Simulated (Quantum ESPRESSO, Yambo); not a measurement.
# Quasiparticle gap of LiTaO3 (R3c) in Yambo, part 2 of 3

Wanted: ground state, empty states, screening and self-energy for LiTaO3 (R3c).

Quantum ESPRESSO 7.5 and Yambo 5.3.0; LDA and many-body steps on it, plane waves. Known limits of the many-body steps: not at the basis limit; no spin-orbit coupling.

So far. Step 2 (Ground state): The gap is indirect, with the least direct gap 0.02 eV higher.

## (3) Bands along the symmetry lines

Level of this step: DFT, LDA, plane waves, norm-conserving pseudopotentials (Quantum ESPRESSO).

The cheap functional maps the bands first; the places of the edges decide which points the dearer methods must see.

File pw.in:

```
&control
  calculation = 'bands'
  prefix = 'x'
  outdir = 'o'
  pseudo_dir = 'pseudo'
/
&system
  ibrav = 0
  nat = 10
  ntyp = 3
  ecutwfc = 72.0
  nbnd = 40
  force_symmorphic = .true.
/
&electrons
  conv_thr = 1e-9
  electron_maxstep = 80
  diago_full_acc = .true.
  diago_thr_init = 5e-6
/
ATOMIC_SPECIES
  Li 6.94 Li.upf
  Ta 180.95 Ta.upf
  O 15.999 O.upf
CELL_PARAMETERS angstrom
  2.5770000000 1.4878316437 4.5943333333
  -2.5770000000 1.4878316437 4.5943333333
  0.0000000000 -2.9756632874 4.5943333333
ATOMIC_POSITIONS crystal
  Li 0.2808000000 0.2808000000 0.2808000000
  Li 0.7808000000 0.7808000000 0.7808000000
  Ta 0.0009000000 0.0009000000 0.0009000000
  Ta 0.5009000000 0.5009000000 0.5009000000
  O 0.1192700000 0.3637000000 0.7264300000
  O 0.7264300000 0.1192700000 0.3637000000
  O 0.3637000000 0.7264300000 0.1192700000
  O 0.2264300000 0.8637000000 0.6192700000
  O 0.8637000000 0.6192700000 0.2264300000
  O 0.6192700000 0.2264300000 0.8637000000
K_POINTS crystal
  59
  0.00000000 0.00000000 0.00000000 1
  -0.06250000 -0.06250000 -0.06250000 1
  -0.12500000 -0.12500000 -0.12500000 1
  -0.18750000 -0.18750000 -0.18750000 1
  -0.25000000 -0.25000000 -0.25000000 1
  -0.31250000 -0.31250000 -0.31250000 1
  -0.37500000 -0.37500000 -0.37500000 1
  -0.43750000 -0.43750000 -0.43750000 1
  -0.50000000 -0.50000000 -0.50000000 1
  -0.50000000 -0.46707273 -0.53292727 1
  -0.50000000 -0.43414546 -0.56585454 1
  -0.50000000 -0.40121818 -0.59878182 1
  -0.50000000 -0.36829091 -0.63170909 1
  -0.50000000 -0.33536364 -0.66463636 1
  -0.50000000 -0.30243636 -0.69756363 1
  -0.50000000 -0.26950909 -0.73049091 1
  -0.50000000 -0.23658182 -0.76341818 1
  -0.23658182 0.23658182 -0.50000000 1
  -0.20700909 0.20700909 -0.50000000 1
  -0.17743636 0.17743636 -0.50000000 1
  -0.14786364 0.14786364 -0.50000000 1
  -0.11829091 0.11829091 -0.50000000 1
  -0.08871818 0.08871818 -0.50000000 1
  -0.05914546 0.05914546 -0.50000000 1
  -0.02957273 0.02957273 -0.50000000 1
  0.00000000 0.00000000 -0.50000000 1
  0.00000000 0.00000000 -0.43750000 1
  0.00000000 0.00000000 -0.37500000 1
  0.00000000 0.00000000 -0.31250000 1
  0.00000000 0.00000000 -0.25000000 1
  0.00000000 0.00000000 -0.18750000 1
  0.00000000 0.00000000 -0.12500000 1
  0.00000000 0.00000000 -0.06250000 1
  0.00000000 0.00000000 0.00000000 1
  0.00000000 0.04603636 -0.04603636 1
  0.00000000 0.09207273 -0.09207273 1
  0.00000000 0.13810909 -0.13810909 1
  0.00000000 0.18414546 -0.18414546 1
  0.00000000 0.23018182 -0.23018182 1
  0.00000000 0.27621818 -0.27621818 1
  0.00000000 0.32225455 -0.32225455 1
  -0.00000000 0.36829091 -0.36829091 1
  -0.36829091 0.00000000 -0.63170909 1
  -0.38475455 0.00000000 -0.61524545 1
  -0.40121818 0.00000000 -0.59878182 1
  -0.41768182 0.00000000 -0.58231818 1
  -0.43414546 0.00000000 -0.56585454 1
  -0.45060909 0.00000000 -0.54939091 1
  -0.46707273 0.00000000 -0.53292727 1
  -0.48353636 0.00000000 -0.51646364 1
  -0.50000000 0.00000000 -0.50000000 1
  -0.43750000 0.00000000 -0.43750000 1
  -0.37500000 0.00000000 -0.37500000 1
  -0.31250000 0.00000000 -0.31250000 1
  -0.25000000 0.00000000 -0.25000000 1
  -0.18750000 0.00000000 -0.18750000 1
  -0.12500000 0.00000000 -0.12500000 1
  -0.06250000 0.00000000 -0.06250000 1
  0.00000000 0.00000000 0.00000000 1
```

Started as:

```console
$ OMP_NUM_THREADS=1 mpirun -n 4 pw.x -nk 4 -in pw.in > pw.out
```

Output:

```text
[banner, memory and clock lines left out]
Program PWSCF v.7.5 starts

     Atomic positions and unit cell read from directory:
     o/x.save/

     Message from routine setup:
     using ibrav=0 with symmetry is DISCOURAGED, use correct ibrav instead

     G-vector sticks info

     bravais-lattice index     =            0
     lattice parameter (alat)  =      10.3440  a.u.
     unit-cell volume          =     713.2447 (a.u.)^3
     number of atoms/cell      =           10
     number of atomic types    =            3
     number of electrons       =        68.00
     number of Kohn-Sham states=           40
     kinetic-energy cutoff     =      72.0000  Ry
     charge density cutoff     =     288.0000  Ry
     Exchange-correlation= SLA  PW   NOGX NOGC
                           (   1   4   0   0   0   0   0)

     celldm(1)=  10.343980  celldm(2)=   0.000000  celldm(3)=   0.000000
     celldm(4)=   0.000000  celldm(5)=   0.000000  celldm(6)=   0.000000

     crystal axes: (cart. coord. in units of alat)
               a(1) = (   0.470788   0.271810   0.839332 )
               a(2) = (  -0.470788   0.271810   0.839332 )
               a(3) = (   0.000000  -0.543619   0.839332 )

     reciprocal axes: (cart. coord. in units 2 pi/alat)
               b(1) = (  1.062049  0.613174  0.397141 )
               b(2) = ( -1.062049  0.613174  0.397141 )
               b(3) = (  0.000000 -1.226348  0.397141 )
     Pseudo is Norm-conserving, Zval =  3.0
     Generated using ONCVPSP code by D. R. Hamann
     Using radial grid of 1944 points,  4 beta functions with:
     Pseudo is Norm-conserving + core correction, Zval = 13.0
     Generated using ONCVPSP code by D. R. Hamann
     Using radial grid of 1432 points,  8 beta functions with:
     Pseudo is Norm-conserving + core correction, Zval =  6.0
     Generated using ONCVPSP code by D. R. Hamann
     Using radial grid of  926 points,  5 beta functions with:
     Li                3.00     6.94000     Li( 1.00)
     Ta               13.00   180.95000     Ta( 1.00)
     O                 6.00    15.99900     O ( 1.00)

      3 Sym. Ops. (no inversion) found

   Cartesian axes

     site n.     atom                  positions (alat units)
         1        Li     tau(   1) = (   0.0000000   0.0000000   0.7070531  )
         2        Li     tau(   2) = (  -0.0000000  -0.0000000   1.9660509  )
         3        Ta     tau(   3) = (   0.0000000  -0.0000000   0.0022662  )
         4        Ta     tau(   4) = (   0.0000000  -0.0000000   1.2612639  )
         5        O      tau(   5) = (  -0.1150748  -0.2636255   1.0150879  )
         6        O      tau(   6) = (   0.2858438   0.0321551   1.0150879  )
         7        O      tau(   7) = (  -0.1707690   0.2314704   1.0150879  )
         8        O      tau(   8) = (  -0.3000192  -0.0403393   1.4347538  )
         9        O      tau(   9) = (   0.1150748   0.2799939   1.4347538  )
        10        O      tau(  10) = (   0.1849445  -0.2396546   1.4347538  )

     number of k points=    59
                       cart. coord. in units 2pi/alat
        k(    1) = (   0.0000000   0.0000000   0.0000000), wk =   0.0338983
        k(    2) = (  -0.0000000   0.0000000  -0.0744640), wk =   0.0338983
        k(    3) = (  -0.0000000   0.0000000  -0.1489280), wk =   0.0338983
[...]
[... 47 further rows ...]
        k(   58) = (  -0.0663780   0.0383234  -0.0496427), wk =   0.0338983
        k(   59) = (   0.0000000   0.0000000   0.0000000), wk =   0.0338983

     Dense  grid:    58865 G-vectors     FFT dimensions: (  60,  60,  60)

     The potential is recalculated from file :
     o/x.save/charge-density

     Starting wfcs are   48 randomized atomic wfcs

     Band Structure Calculation

     End of band structure calculation

          k = 0.0000 0.0000 0.0000 (  7325 PWs)   bands (ev):

   -59.6502 -59.6456 -34.2618 -34.2586 -26.3179 -26.3179 -26.2823 -26.2061
   -26.2061 -26.1505  -9.8694  -8.9269  -8.9269  -7.9242  -7.7665  -7.7665
     2.4064   2.5003   2.5003   2.8406   2.8406   3.1263   4.8557   4.8557
[...]
k =-0.0000 0.0000-0.0745 (  7328 PWs)   bands (ev):

[...]
k =-0.0000 0.0000-0.1489 (  7346 PWs)   bands (ev):

[...]
k =-0.0000-0.0000-0.2234 (  7337 PWs)   bands (ev):

[...]
k =-0.0000 0.0000-0.2979 (  7337 PWs)   bands (ev):

[...]
k = 0.0000 0.0000-0.3723 (  7359 PWs)   bands (ev):

[...]
k =-0.0000-0.0000-0.4468 (  7380 PWs)   bands (ev):

[...]
k = 0.0000 0.0000 0.0000 (  7325 PWs)   bands (ev):

[...]
k =-0.0489 0.0847 0.0000 (  7331 PWs)   bands (ev):

[...]
k =-0.3911 0.6775 0.0000 (  7351 PWs)   bands (ev):

[...]
k =-0.1328 0.0766-0.0993 (  7328 PWs)   bands (ev):

[...]
k =-0.0664 0.0383-0.0496 (  7325 PWs)   bands (ev):

[...]
k = 0.0000 0.0000 0.0000 (  7325 PWs)   bands (ev):

[...]
5.0335   5.8805   6.4209   6.5175   6.5175   6.7090   6.7090   6.8147
     7.1769   7.1769  10.9939  10.9939  11.3435  13.0768  13.0769  13.6174

     XML data file, pseudopotentials, collected wavefunctions
```

Run time: 34 s. Hardware: 4 MPI ranks of Intel Xeon Platinum 8259CL at 2.50GHz (Skylake/Cascade Lake), shared host; peak memory 0.45 GiB.

Numbers from this step:

```yaml
gap: 3.798 eV
k_of_the_valence_top: -0.125, -0.125, -0.125
k_of_the_conduction_bottom: 0, 0, 0
least_direct_gap: 3.817 eV
```

The gap is 3.798 eV, +0.002 eV from the run before at this level.

The electronic bands at the labelled points (eV, zero at the top of the highest filled band):

| point | band 31 | band 32 | band 33 | band 34 | band 35 | band 36 | band 37 | band 38 |
| --- | --- | --- | --- | --- | --- | --- | --- | --- |
| Γ | -0.49 | -0.38 | -0.02 | -0.02 | 3.80 | 3.80 | 4.15 | 5.88 |
| T | -0.30 | -0.30 | -0.30 | -0.30 | 5.17 | 5.17 | 5.47 | 5.47 |
| H2 | -0.70 | -0.70 | -0.31 | -0.31 | 4.36 | 4.36 | 5.22 | 5.22 |
| jump to H0 | -0.70 | -0.70 | -0.31 | -0.31 | 4.36 | 4.36 | 5.22 | 5.22 |
| L | -0.35 | -0.35 | -0.24 | -0.24 | 4.60 | 4.60 | 5.27 | 5.27 |
| Γ | -0.49 | -0.38 | -0.02 | -0.02 | 3.80 | 3.80 | 4.15 | 5.88 |
| S0 | -0.84 | -0.52 | -0.44 | -0.15 | 4.00 | 4.53 | 5.20 | 5.26 |
| jump to S2 | -0.84 | -0.52 | -0.44 | -0.15 | 4.00 | 4.53 | 5.20 | 5.26 |
| F | -0.89 | -0.58 | -0.45 | -0.26 | 3.86 | 4.51 | 5.12 | 5.19 |
| Γ | -0.49 | -0.38 | -0.02 | -0.02 | 3.80 | 3.80 | 4.15 | 5.88 |

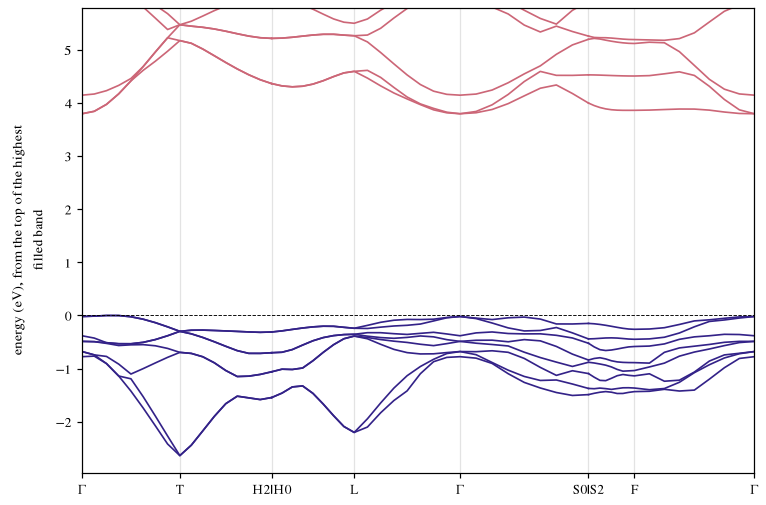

Electronic bands along the path; lines of filled and empty bands in two colours.

## (4) Empty states on the mesh, 4×4×4 mesh, 189 bands

The sums over transitions need many empty states on a uniform mesh; this step solves for them.

File pw.in:

```
&control
  calculation = 'nscf'
  prefix = 'x'
  outdir = 'o'
  pseudo_dir = 'pseudo'
/
&system
  ibrav = 0
  nat = 10
  ntyp = 3
  ecutwfc = 72.0
  nbnd = 189
  force_symmorphic = .true.
/
&electrons
  conv_thr = 1e-9
  electron_maxstep = 80
  diago_full_acc = .true.
  diago_thr_init = 5e-6
/
ATOMIC_SPECIES
  Li 6.94 Li.upf
  Ta 180.95 Ta.upf
  O 15.999 O.upf
CELL_PARAMETERS angstrom
  2.5770000000 1.4878316437 4.5943333333
  -2.5770000000 1.4878316437 4.5943333333
  0.0000000000 -2.9756632874 4.5943333333
ATOMIC_POSITIONS crystal
  Li 0.2808000000 0.2808000000 0.2808000000
  Li 0.7808000000 0.7808000000 0.7808000000
  Ta 0.0009000000 0.0009000000 0.0009000000
  Ta 0.5009000000 0.5009000000 0.5009000000
  O 0.1192700000 0.3637000000 0.7264300000
  O 0.7264300000 0.1192700000 0.3637000000
  O 0.3637000000 0.7264300000 0.1192700000
  O 0.2264300000 0.8637000000 0.6192700000
  O 0.8637000000 0.6192700000 0.2264300000
  O 0.6192700000 0.2264300000 0.8637000000
K_POINTS automatic
  4 4 4 0 0 0
```

Output:

```text
[banner, memory and clock lines left out]
Program PWSCF v.7.5 starts

     Atomic positions and unit cell read from directory:
     o/x.save/

     Message from routine setup:
     using ibrav=0 with symmetry is DISCOURAGED, use correct ibrav instead

     G-vector sticks info

     bravais-lattice index     =            0
     lattice parameter (alat)  =      10.3440  a.u.
     unit-cell volume          =     713.2447 (a.u.)^3
     number of atoms/cell      =           10
     number of atomic types    =            3
     number of electrons       =        68.00
     number of Kohn-Sham states=          189
     kinetic-energy cutoff     =      72.0000  Ry
     charge density cutoff     =     288.0000  Ry
     Exchange-correlation= SLA  PW   NOGX NOGC
                           (   1   4   0   0   0   0   0)

     celldm(1)=  10.343980  celldm(2)=   0.000000  celldm(3)=   0.000000
     celldm(4)=   0.000000  celldm(5)=   0.000000  celldm(6)=   0.000000

     crystal axes: (cart. coord. in units of alat)
               a(1) = (   0.470788   0.271810   0.839332 )
               a(2) = (  -0.470788   0.271810   0.839332 )
               a(3) = (   0.000000  -0.543619   0.839332 )

     reciprocal axes: (cart. coord. in units 2 pi/alat)
               b(1) = (  1.062049  0.613174  0.397141 )
               b(2) = ( -1.062049  0.613174  0.397141 )
               b(3) = (  0.000000 -1.226348  0.397141 )
     Pseudo is Norm-conserving, Zval =  3.0
     Generated using ONCVPSP code by D. R. Hamann
     Using radial grid of 1944 points,  4 beta functions with:
     Pseudo is Norm-conserving + core correction, Zval = 13.0
     Generated using ONCVPSP code by D. R. Hamann
     Using radial grid of 1432 points,  8 beta functions with:
     Pseudo is Norm-conserving + core correction, Zval =  6.0
     Generated using ONCVPSP code by D. R. Hamann
     Using radial grid of  926 points,  5 beta functions with:
     Li                3.00     6.94000     Li( 1.00)
     Ta               13.00   180.95000     Ta( 1.00)
     O                 6.00    15.99900     O ( 1.00)

      3 Sym. Ops. (no inversion) found

   Cartesian axes

     site n.     atom                  positions (alat units)
         1        Li     tau(   1) = (   0.0000000   0.0000000   0.7070531  )
         2        Li     tau(   2) = (  -0.0000000  -0.0000000   1.9660509  )
         3        Ta     tau(   3) = (   0.0000000  -0.0000000   0.0022662  )
         4        Ta     tau(   4) = (   0.0000000  -0.0000000   1.2612639  )
         5        O      tau(   5) = (  -0.1150748  -0.2636255   1.0150879  )
         6        O      tau(   6) = (   0.2858438   0.0321551   1.0150879  )
         7        O      tau(   7) = (  -0.1707690   0.2314704   1.0150879  )
         8        O      tau(   8) = (  -0.3000192  -0.0403393   1.4347538  )
         9        O      tau(   9) = (   0.1150748   0.2799939   1.4347538  )
        10        O      tau(  10) = (   0.1849445  -0.2396546   1.4347538  )

     number of k points=    14
                       cart. coord. in units 2pi/alat
        k(    1) = (   0.0000000   0.0000000   0.0000000), wk =   0.0312500
        k(    2) = (   0.0000000  -0.3065870   0.0992853), wk =   0.1875000
        k(    3) = (  -0.0000000   0.6131741  -0.1985707), wk =   0.0937500
[...]
k(   13) = (  -0.0000000   0.0000000  -0.5957120), wk =   0.0312500
        k(   14) = (  -0.2655122  -0.7664676   0.0992853), wk =   0.1875000

     Dense  grid:    58865 G-vectors     FFT dimensions: (  60,  60,  60)

     The potential is recalculated from file :
     o/x.save/charge-density

     Starting wfcs are   48 randomized atomic wfcs +  141 random wfcs

     Band Structure Calculation

     End of band structure calculation

          k = 0.0000 0.0000 0.0000 (  7325 PWs)   bands (ev):

   -59.6502 -59.6456 -34.2618 -34.2586 -26.3179 -26.3179 -26.2823 -26.2061
   -26.2061 -26.1505  -9.8694  -8.9269  -8.9269  -7.9242  -7.7665  -7.7665
     2.4064   2.5003   2.5003   2.8406   2.8406   3.1263   4.8557   4.8557
[...]
[... 12 further rows ...]
[...]
74.6788  74.6788  75.6394  75.6394  75.8670

          k = 0.0000-0.3066 0.0993 (  7343 PWs)   bands (ev):

[...]
[... 12 further rows ...]
[...]
74.4761  74.7955  75.0663  75.4471  75.5555

          k =-0.0000 0.6132-0.1986 (  7372 PWs)   bands (ev):

[...]
33.6949  33.6949  34.4207  34.4207  35.0821  35.0821  36.6815  36.6815
     [... 12 further rows ...]
    71.5855  71.5855  72.2561  72.2561  72.5931  72.5931  73.2495  73.2495
    74.0018  74.0018  74.3330  74.3330  75.3440

          k =-0.2655-0.1533 0.1986 (  7351 PWs)   bands (ev):

     [... further k-points ...]

     highest occupied, lowest unoccupied level (ev):     7.1769   10.9939

     XML data file, pseudopotentials, collected wavefunctions
```

The job ended after 58 s (4 MPI ranks; peak memory 0.8 GiB).

Numbers from this step:

```yaml
gap: 3.817 eV
k_of_the_valence_top: 0, 0, 0
k_of_the_conduction_bottom: 0, 0, 0
least_direct_gap: 3.817 eV
k_points_computed: 14
lowest_point_of_the_top_converged_band_above_the_valence_top: 67.3366 eV
```

On this mesh the gap is 3.817 eV.

[end of part 2 of 3]

[Paths, hosts, dates, memory and timing lines, banners, echoed tables and standing remarks are left out of the program output.]

[Logs are printed without paths, hosts, clocks, repeated set-up lines and the standing remarks that a program may print on its own settings, such as how far it seeks lower states.]

[Runs of the session that timed out or met a known fault of the program may be left out.]

[Hosts, paths, dates, database ids (printed as entryN), source tags and the programs' standing remarks are cut or masked in the printed files.]
